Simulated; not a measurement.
**Run report: Zn2Br4 (charge −1), single-point calculation**

- system: Zn2Br4, charge −1, multiplicity 2
- method: UKS PBE0-D4/def2-TZVPD

The geometry comes from this level: r2SCAN-D4/def2-SVPD.

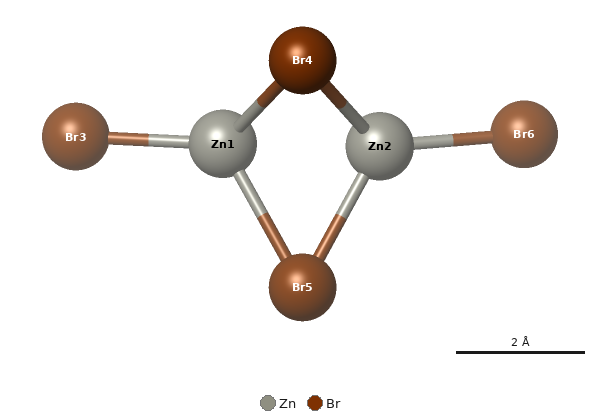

The structure as given in the input (ball-and-stick view, seen at a tilt; atoms are numbered from 1 in the order of the input). Sticks mark near contacts.

### Results in brief

| quantity | value |
| --- | --- |
| outcome | converged |
| total energy | −376988.7861 eV |
| mean-field energy | −376988.5017 eV |
| dispersion energy | −0.2844 eV |
| ⟨S²⟩ | 0.753 |
| SCF solution under orbital rotations | stable |
| HOMO (either spin) | −1.77 eV |
| LUMO (either spin) | 0.59 eV |
| hardware | 4 threads of Arm Neoverse V1, 23 GiB of memory available, shared host |
| wall time | 43 s (CPU time 2.8 min) |
| peak memory | 2.3 GiB |

### Input
```yaml
crystal:
  periodic: [false, false, false]
  atoms:
    - {symbol: Zn, position_ang: [1.137308, 0.471585, -0.335827]}
    - {symbol: Zn, position_ang: [-0.816147, -0.550521, 0.775002]}
    - {symbol: Br, position_ang: [3.089931, 1.397093, -1.205260]}
    - {symbol: Br, position_ang: [-1.086271, 1.847302, -0.074944]}
    - {symbol: Br, position_ang: [-0.065081, -1.588009, -1.439465]}
    - {symbol: Br, position_ang: [-2.259739, -1.577449, 2.280493]}
basis:
  gaussian: {orbitals: def2-TZVPD, initial_orbitals: start.molden}
total_charge: -1
magnetization: {spin_polarized: true, initial_magnetization: 1}
hamiltonian: {xc: pbe0, dispersion: d4}
scf: {omitted_lower_state_checks: [starts]}
output: {orbitals: {seedname: orbitals}}
```

Run as:
```bash
dft run in.yaml --threads 4 --pin off --events-out ev --progress --plain --max-ram 8704MiB
```

### Log
```
Functional definition: PBE0
  name "PBE0"
  cite "Adamo & Barone, J. Chem. Phys. 110, 6158 (1999) doi:10.1063/1.478522"
  cite "Perdew, Burke & Ernzerhof, Phys. Rev. Lett. 77, 3865 (1996) doi:10.1103/PhysRevLett.77.3865"
  parent pbe
  parameter a = 0.25
  parameter kappa = 0.804
  parameter beta = 0.06672455060314922
  exchange = (1 - a)*pbe_x(kappa = kappa, mu = beta*pi^2/3) + a*exact_x
  correlation = pbe_c(beta = beta)
these checks for a lower state are left out or cut short: starts
2274 factors; integrals over basis functions are off by at most 6.3e-4 eV
mean field evaluation 1: about -376985.8597 eV, gradient 1.9e2 eV
mean field evaluation 2: about -376988.0882 eV, gradient 5.3e0 eV
mean field evaluation 4: about -376988.4991 eV, gradient 5.4e-1 eV
mean field evaluation 8: about -376988.5017 eV, gradient 4.3e-5 eV
mean field -376988.50167288 eV, -13854.0719044942 hartree, gradient 4.3e-5 eV, S^2 0.752609; 0 other end points of the search recorded, 0 dependent functions left out
reference -376988.50173511 eV, -13854.0719067811 hartree; 101, 100 occupied and 229, 230 virtual orbitals, 2274 factors
Total energy: -376988.78614335 eV, -13854.0823585911 hartree
Checks for a lower state left out: starts
```

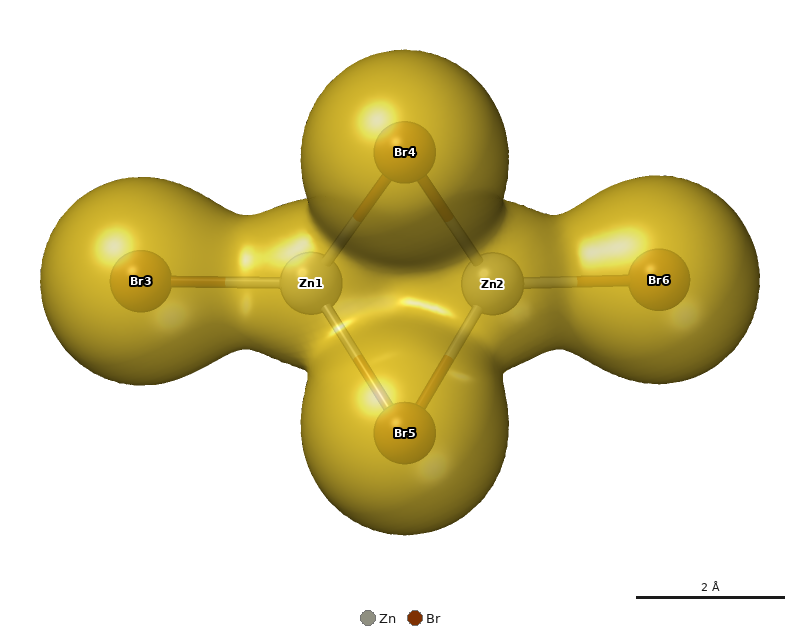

Isosurface of the total electron density at 0.15 e/Å³ (yellow), seen face on. At this value the surface is in one piece. On the grid the lowest density along these lines, outside the cores, is 0.49 e/Å³ (Zn–Br, 2.32 Å), 0.32 e/Å³ (Zn–Br, 2.56 Å) and 0.28 e/Å³ (Zn–Br, 2.63 Å).

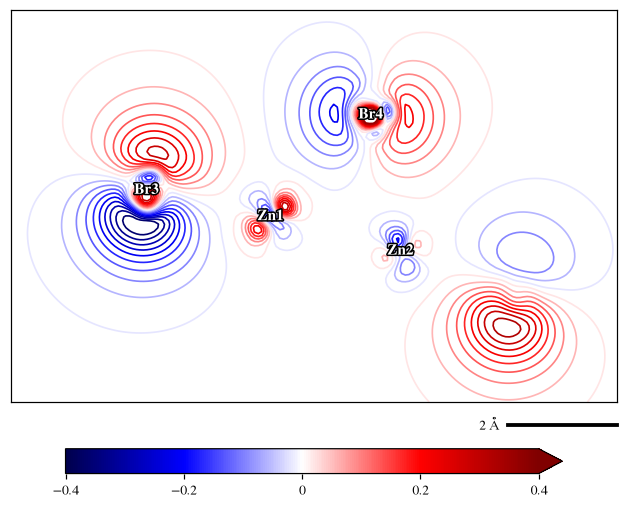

One frontier orbital on the plane of atoms Zn1, Br4 and Zn2 (values in Å⁻³ᐟ²; the overall sign is arbitrary). The HOMO (β), at −4.49 eV.

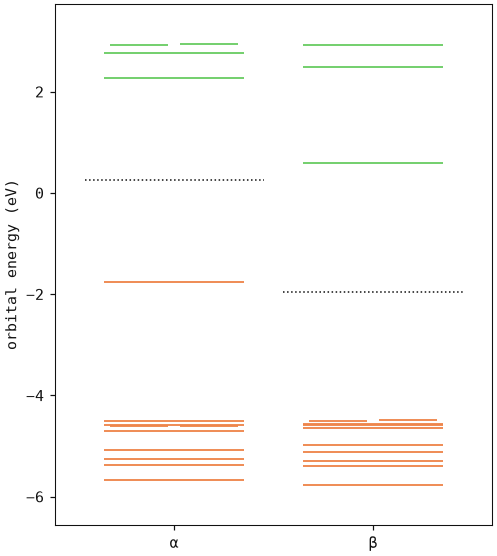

Orbital energies near the frontier for α and β spins; the dotted line parts filled from empty levels, and levels within 0.02 eV of each other stand side by side. α: highest filled −1.77 eV, lowest empty 2.27 eV, 4.04 eV apart; β: highest filled −4.49 eV, lowest empty 0.59 eV, 5.08 eV apart.
